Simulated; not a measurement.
# Phonons of LiCl with LDA and PBE

LiCl (space group Fm3̄m, No. 225). Each set was computed at the lattice constants that its functional gives at zero pressure. Both runs share their settings: phonons by linear response on a 4 × 4 × 4 mesh of wavevectors (a plane-wave cutoff of 420 eV and 8 × 8 × 8 k-points).

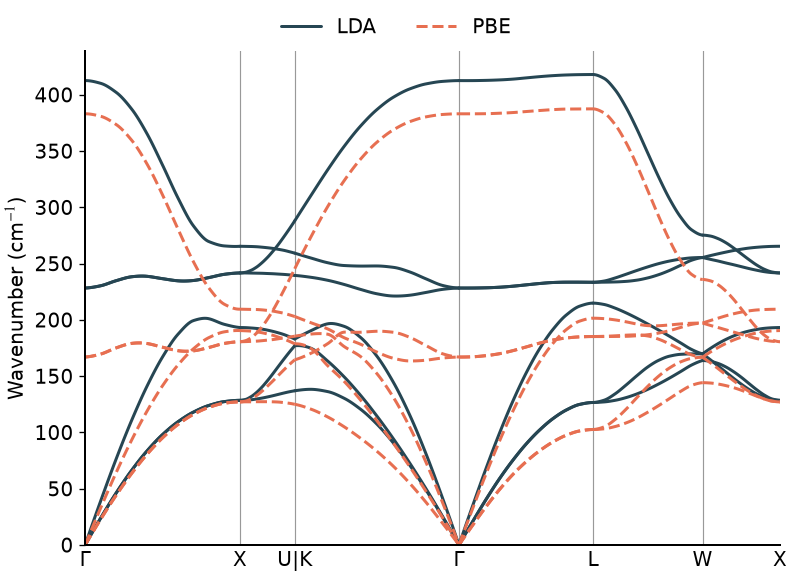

```
functional  lattice constants  highest frequency on the path
       LDA        a = 4.964 Å                       418 cm⁻¹
       PBE        a = 5.150 Å                       388 cm⁻¹
```

The larger the cell, the lower the top of the spectrum: from LDA to PBE the volume grows by 11.7 % and the highest frequency falls by 7.3 %. At X the lowest branch lies at 128 cm⁻¹ (LDA) and 127 cm⁻¹ (PBE).

Run times and hardware (DFPT phonons, LiCl, 2 atoms, k-mesh 8×8×8, cutoff 420 eV, q-mesh 4×4×4), on shared hosts:

| level | hardware | wall time |
| --- | --- | --- |
| LDA | 4 threads of Arm Neoverse V1 | 25 s |
| PBE | 4 threads of Arm Neoverse V2 | 26 s |
